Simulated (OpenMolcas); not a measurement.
Run report: Pd⁴⁺, multiconfigurational calculation

System: Pd⁴⁺.
Method: state-averaged SS-CASPT2, IPEA shift 0.25, real shift 0.2 hartree, closed shells 4s 4p correlated, active space 6 electrons in the shell 4d, basis ANO-RCC-VTZP, DKH2 scalar Hamiltonian, spin-orbit coupling by RASSI with atomic mean-field integrals (OpenMolcas).

### Input file
```
&GATEWAY
Coord
1

Pd 0.0 0.0 0.0
Basis=ANO-RCC-VTZP
Group=XYZ
NoMove
AngMom=0.0 0.0 0.0
AMFI
&SEWARD
&RASSCF
FileOrb=start.orb
Symmetry=1
Spin=5
nActEl=6 0 0
Inactive=9 9
Ras2=5 0
CIRoot=5 5 1
SDav=5
CIMx=300
Iter=120 100
PrWF=0.3
OrbListing=Nothing
MaxOrb=0
Atom
>>> COPY $Project.JobIph JOB001
&RASSCF
FileOrb=start.orb
Symmetry=1
Spin=3
nActEl=6 0 0
Inactive=9 9
Ras2=5 0
CIRoot=45 45 1
SDav=45
CIMx=300
Iter=120 100
PrWF=0.3
OrbListing=Nothing
MaxOrb=0
Atom
>>> COPY $Project.JobIph JOB002
&RASSCF
FileOrb=start.orb
Symmetry=1
Spin=1
nActEl=6 0 0
Inactive=9 9
Ras2=5 0
CIRoot=50 50 1
SDav=50
CIMx=300
Iter=120 100
PrWF=0.3
OrbListing=Nothing
MaxOrb=0
Atom
>>> COPY $Project.JobIph JOB003
&RASSI
NrOfJobIphs=3 5 45 50
1 2 3 4 5
1 2 3 4 5 6 7 8 9 10 11 12 13 14 15 16 17 18 19 20 21 22 23 24 25 26 27
28 29 30 31 32 33 34 35 36 37 38 39 40 41 42 43 44 45
1 2 3 4 5 6 7 8 9 10 11 12 13 14 15 16 17 18 19 20 21 22 23 24 25 26 27
28 29 30 31 32 33 34 35 36 37 38 39 40 41 42 43 44 45 46 47 48 49 50
IphNames
JOB001
JOB002
JOB003
EJob
SpinOrbit
DIPRint=1.0
SOCoupling=1000.0
Subsets=2
MEES
Property=10
'ANGMOM' 1 'ANGMOM' 2 'ANGMOM' 3 'MLTPL  1' 1 'MLTPL  1' 2 'MLTPL  1' 3
'AMFI' 1 'AMFI' 2 'AMFI' 3 'MLTPL  2' 6
SOProperty=3
'ANGMOM' 1 'ANGMOM' 2 'ANGMOM' 3
>>> COPY JOB001 $Project.JobIph
&CASPT2
Multistate=5 1 2 3 4 5
Frozen=8 6
IPEA=0.25
Shift=0.2
MaxIter=60
WThr=0.0 0.3 0.05
PrWF=0.5
NoMix
>>> COPY JOB002 $Project.JobIph
&CASPT2
Multistate=45 1 2 3 4 5 6 7 8 9 10 11 12 13 14 15 16 17 18 19 20 21 22
23 24 25 26 27 28 29 30 31 32 33 34 35 36 37 38 39 40 41 42 43 44 45
Frozen=8 6
IPEA=0.25
Shift=0.2
MaxIter=60
WThr=0.0 0.3 0.05
PrWF=0.5
NoMix
>>> COPY JOB003 $Project.JobIph
&CASPT2
Multistate=50 1 2 3 4 5 6 7 8 9 10 11 12 13 14 15 16 17 18 19 20 21 22
23 24 25 26 27 28 29 30 31 32 33 34 35 36 37 38 39 40 41 42 43 44 45 46
47 48 49 50
Frozen=8 6
IPEA=0.25
Shift=0.2
MaxIter=60
WThr=0.0 0.3 0.05
PrWF=0.5
NoMix
```

The file start.orb holds starting orbitals from an earlier step. A driver script formed the levels outside the program, from RASSI's spin-orbit matrix and the CASPT2 energies (for multi-state variants, the effective Hamiltonian), averaged over the components of each term or state. The log and the time are those of the CASPT2 step.

Hardware: 1 CPU thread, shared host.

### Log (extracts)
```
--- CASPT2 ---
Orbital specifications:
      -----------------------

      Symmetry species                           1   2
                                                ag  au
      Frozen orbitals                            8   6
      Inactive orbitals                          1   3
      Active orbitals                            5   0
      Secondary orbitals                        22  23
      Deleted orbitals                           0   0
      Number of basis functions                 36  32
Type of calculation                        MS-CASPT2
      Fock operator                              state-specific
      IPEA shift                                 0.25
      Real shift                                 0.20
      Imaginary shift                            0.00
      The input orbitals will be transformed to quasi-canonical
Reference energy:       -5038.1878093463
      E2 (Non-variational):      -0.3945537959
      Shift correction:          -0.0111585346
      E2 (Variational):          -0.4057123305
      Total energy:           -5038.5935216768
      Residual norm:              0.0000000512
      Reference weight:           0.94716
      Contributions to the CASPT2 correlation energy
      Active & Virtual Only:         -0.1086490336
      One Inactive Excited:          -0.1940946635
      Two Inactive Excited:          -0.0918100988
Reference energy:       -5038.1878093463
      E2 (Non-variational):      -0.3945534704
      Shift correction:          -0.0111584810
      E2 (Variational):          -0.4057119514
      Total energy:           -5038.5935212977
      Residual norm:              0.0000000512
      Reference weight:           0.94716
      Contributions to the CASPT2 correlation energy
      Active & Virtual Only:         -0.1086487019
      One Inactive Excited:          -0.1940946712
      Two Inactive Excited:          -0.0918100972
::    CASPT2 Root  1     Total energy:  -5038.59352168
::    CASPT2 Root  2     Total energy:  -5038.59352130
::    CASPT2 Root  3     Total energy:  -5038.59352199
::    CASPT2 Root  4     Total energy:  -5038.59348180
::    CASPT2 Root  5     Total energy:  -5038.59350641
::    MS-CASPT2 Root  1     Total energy:  -5038.59352478
::    MS-CASPT2 Root  2     Total energy:  -5038.59352200
::    MS-CASPT2 Root  3     Total energy:  -5038.59352155
::    MS-CASPT2 Root  4     Total energy:  -5038.59350408
::    MS-CASPT2 Root  5     Total energy:  -5038.59348077
--- CASPT2 ---
Orbital specifications:
      -----------------------

      Symmetry species                           1   2
                                                ag  au
      Frozen orbitals                            8   6
      Inactive orbitals                          1   3
      Active orbitals                            5   0
      Secondary orbitals                        22  23
      Deleted orbitals                           0   0
      Number of basis functions                 36  32
Type of calculation                        MS-CASPT2
      Fock operator                              state-specific
      IPEA shift                                 0.25
      Real shift                                 0.20
      Imaginary shift                            0.00
      The input orbitals will be transformed to quasi-canonical
Reference energy:       -5038.0918952647
      E2 (Non-variational):      -0.4022845591
      Shift correction:          -0.0114558849
      E2 (Variational):          -0.4137404440
      Total energy:           -5038.5056357087
      Residual norm:              0.0000007363
      Reference weight:           0.94582
      Contributions to the CASPT2 correlation energy
      Active & Virtual Only:         -0.1083412494
      One Inactive Excited:          -0.2064570981
      Two Inactive Excited:          -0.0874862116
Reference energy:       -5038.0918952647
      E2 (Non-variational):      -0.4022806424
      Shift correction:          -0.0114555778
      E2 (Variational):          -0.4137362202
      Total energy:           -5038.5056314849
      Residual norm:              0.0000007382
      Reference weight:           0.94582
      Contributions to the CASPT2 correlation energy
      Active & Virtual Only:         -0.1083473437
      One Inactive Excited:          -0.2064334123
      Two Inactive Excited:          -0.0874998865
::    CASPT2 Root  1     Total energy:  -5038.50563571
::    CASPT2 Root  2     Total energy:  -5038.50563148
::    CASPT2 Root  3     Total energy:  -5038.50561968
::    CASPT2 Root  4     Total energy:  -5038.50563080
::    CASPT2 Root  5     Total energy:  -5038.50570011
::    CASPT2 Root  6     Total energy:  -5038.50564096
::    CASPT2 Root  7     Total energy:  -5038.50572280
::    CASPT2 Root  8     Total energy:  -5038.50554302
::    CASPT2 Root  9     Total energy:  -5038.50569789
::    CASPT2 Root 10     Total energy:  -5038.50557366
::    CASPT2 Root 11     Total energy:  -5038.50567449
::    CASPT2 Root 12     Total energy:  -5038.50179905
::    CASPT2 Root 13     Total energy:  -5038.50181434
::    CASPT2 Root 14     Total energy:  -5038.50179908
::    CASPT2 Root 15     Total energy:  -5038.49736969
::    CASPT2 Root 16     Total energy:  -5038.49730076
::    CASPT2 Root 17     Total energy:  -5038.49690975
::    CASPT2 Root 18     Total energy:  -5038.49722374
::    CASPT2 Root 19     Total energy:  -5038.49706471
::    CASPT2 Root 20     Total energy:  -5038.49697832
::    CASPT2 Root 21     Total energy:  -5038.49745155
::    CASPT2 Root 22     Total energy:  -5038.48812861
::    CASPT2 Root 23     Total energy:  -5038.48825283
::    CASPT2 Root 24     Total energy:  -5038.48825996
::    CASPT2 Root 25     Total energy:  -5038.48817029
::    CASPT2 Root 26     Total energy:  -5038.48826068
::    CASPT2 Root 27     Total energy:  -5038.48824436
::    CASPT2 Root 28     Total energy:  -5038.48830994
::    CASPT2 Root 29     Total energy:  -5038.48826366
::    CASPT2 Root 30     Total energy:  -5038.48845477
--- CASPT2 ---
Orbital specifications:
      -----------------------

      Symmetry species                           1   2
                                                ag  au
      Frozen orbitals                            8   6
      Inactive orbitals                          1   3
      Active orbitals                            5   0
      Secondary orbitals                        22  23
      Deleted orbitals                           0   0
      Number of basis functions                 36  32
Type of calculation                        MS-CASPT2
      Fock operator                              state-specific
      IPEA shift                                 0.25
      Real shift                                 0.20
      Imaginary shift                            0.00
      The input orbitals will be transformed to quasi-canonical
Reference energy:       -5038.0440227820
      E2 (Non-variational):      -0.4055390058
      Shift correction:          -0.0115993091
      E2 (Variational):          -0.4171383148
      Total energy:           -5038.4611610968
      Residual norm:              0.0000006371
      Reference weight:           0.94518
      Contributions to the CASPT2 correlation energy
      Active & Virtual Only:         -0.1079772622
      One Inactive Excited:          -0.2121421294
      Two Inactive Excited:          -0.0854196142
Reference energy:       -5038.0440227820
      E2 (Non-variational):      -0.4053141994
      Shift correction:          -0.0115810741
      E2 (Variational):          -0.4168952735
      Total energy:           -5038.4609180555
      Residual norm:              0.0000005590
      Reference weight:           0.94526
      Contributions to the CASPT2 correlation energy
      Active & Virtual Only:         -0.1079657708
      One Inactive Excited:          -0.2119967842
      Two Inactive Excited:          -0.0853516444
::    CASPT2 Root  1     Total energy:  -5038.46116110
::    CASPT2 Root  2     Total energy:  -5038.46091806
::    CASPT2 Root  3     Total energy:  -5038.46095011
::    CASPT2 Root  4     Total energy:  -5038.46130250
::    CASPT2 Root  5     Total energy:  -5038.46097816
::    CASPT2 Root  6     Total energy:  -5038.46112336
::    CASPT2 Root  7     Total energy:  -5038.46097236
::    CASPT2 Root  8     Total energy:  -5038.46115109
::    CASPT2 Root  9     Total energy:  -5038.46096969
::    CASPT2 Root 10     Total energy:  -5038.46106224
::    CASPT2 Root 11     Total energy:  -5038.46126297
::    CASPT2 Root 12     Total energy:  -5038.46100560
::    CASPT2 Root 13     Total energy:  -5038.46134577
::    CASPT2 Root 14     Total energy:  -5038.45493442
::    CASPT2 Root 15     Total energy:  -5038.45541882
::    CASPT2 Root 16     Total energy:  -5038.45630003
::    CASPT2 Root 17     Total energy:  -5038.45544614
::    CASPT2 Root 18     Total energy:  -5038.45474608
::    CASPT2 Root 19     Total energy:  -5038.45501707
::    CASPT2 Root 20     Total energy:  -5038.45598340
::    CASPT2 Root 21     Total energy:  -5038.45541281
::    CASPT2 Root 22     Total energy:  -5038.45442922
::    CASPT2 Root 23     Total energy:  -5038.43736082
::    CASPT2 Root 24     Total energy:  -5038.43331369
::    CASPT2 Root 25     Total energy:  -5038.43334294
::    CASPT2 Root 26     Total energy:  -5038.43329945
::    CASPT2 Root 27     Total energy:  -5038.43326873
::    CASPT2 Root 28     Total energy:  -5038.43334469
::    CASPT2 Root 29     Total energy:  -5038.41062336
::    CASPT2 Root 30     Total energy:  -5038.41056003
```

### Spin-orbit levels, grouped by J and assigned (the lowest 15)

| Configuration | Level | E (cm⁻¹) | LS purity (%) | Landé g |
| --- | --- | --- | --- | --- |
| 4d⁶ | ⁵D₄ | 0 | 98 | 1.495 |
| 4d⁶ | ⁵D₃ | 2,068 | 99 | 1.497 |
| 4d⁶ | ⁵D₂ | 3,151 | 97 | 1.498 |
| 4d⁶ | ⁵D₁ | 3,915 | 97 | 1.498 |
| 4d⁶ | ⁵D₀ | 4,270 | 97 | – |
| 4d⁶ | ³P₂ | 19,660 | 92 | 1.482 |
| 4d⁶ | J = 4 (even, mixed) | 19,730 | 38 | 1.016 |
| 4d⁶ | ³H₆ | 20,320 | 96 | 1.161 |
| 4d⁶ | ³H₅ | 20,600 | 75 | 1.075 |
| 4d⁶ | ³F₃ | 22,730 | 77 | 1.016 |
| 4d⁶ | J = 4 (even, mixed) | 23,080 | 51 | 1.022 |
| 4d⁶ | ³F₂ | 23,560 | 95 | 0.684 |
| 4d⁶ | ³P₁ | 25,390 | 90 | 1.434 |
| 4d⁶ | ³G₅ | 25,640 | 75 | 1.159 |
| 4d⁶ | ³P₀ | 26,170 | 79 | – |

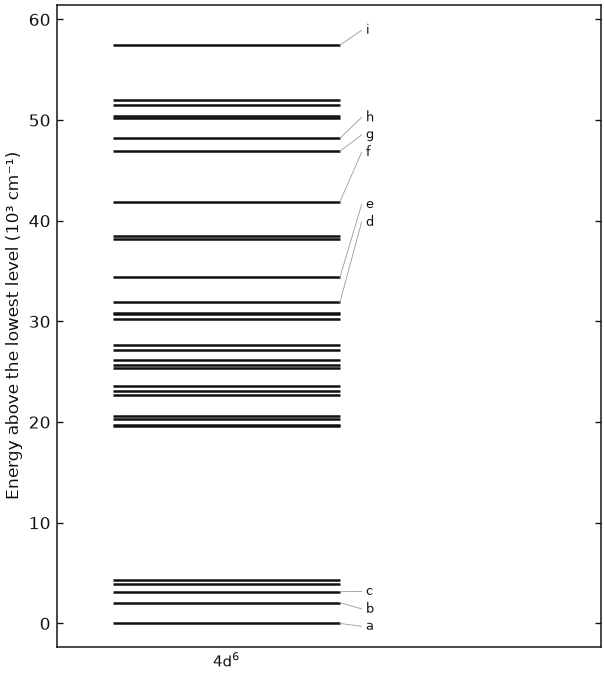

The lowest computed levels of Pd V (Pd⁴⁺), 9 of them lettered. a: 4d⁶ ⁵D₄ at 0; b: 4d⁶ ⁵D₃ at 2,070 cm⁻¹; c: 4d⁶ ⁵D₂ at 3,150 cm⁻¹; d: 4d⁶ ¹I₆ at 31,900 cm⁻¹; e: 4d⁶ ¹G₄ at 34,400 cm⁻¹; f: 4d⁶ ¹F₃ at 41,900 cm⁻¹; g: 4d⁶ ³P₀ at 46,900 cm⁻¹; h: 4d⁶ ³P₁ at 48,200 cm⁻¹; i: 4d⁶ ¹G₄ at 57,400 cm⁻¹.

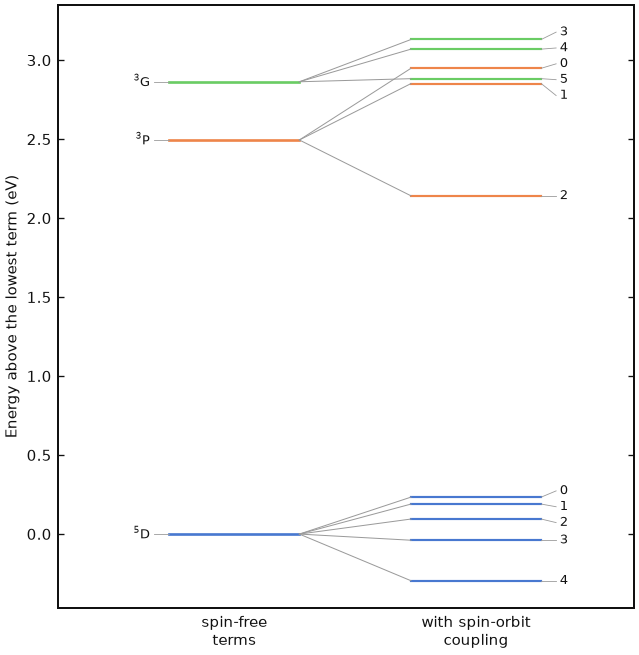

Terms of Pd⁴⁺ (palladium, Z = 46) without and with spin-orbit coupling; numbers at the right are J. ⁵D (at 0) splits over 0.529 eV into J = 4, 3, 2, 1, 0 from the bottom up (inverted); ³P (at 2.50 eV) splits over 0.808 eV into J = 2, 1, 0 from the bottom up (inverted); ³G (at 2.86 eV) splits over 0.248 eV into J = 5, 4, 3 from the bottom up (inverted). The ground level lies 0.295 eV below the lowest term.

### Results in brief

```
                                 quantity                                                     value
                                  outcome  converged; degenerate states are split by up to 411 cm⁻¹
                             lowest level                                                   4d⁶ ⁵D₄
                      first excited level                                       4d⁶ ⁵D₃, 2,068 cm⁻¹
      energy of the lowest spin-free term                                       −5038.59351 hartree
    energy of the lowest spin-orbit level                                       −5038.60437 hartree
                CASPT2 correlation energy                                           −0.4057 hartree
largest spread among components of a term                                                410.6 cm⁻¹
                  lowest reference weight                                                     0.935
                                wall time                                                      24 s
```

### Remarks

The components of ¹G, which symmetry makes degenerate, are split by 411 cm⁻¹ in CASPT2, and those of 7 more by over 50 cm⁻¹. This is an artefact; the levels of such states rest on averages and are uncertain by about as much. The run is of multi-state type; this report uses its single-state energies. To bear in mind: only configurations of the active space are included; levels of higher terms that fall inside the range are not drawn.

Cost: the OpenMolcas run behind this needed 24 s of wall time on one thread (processor not recorded).
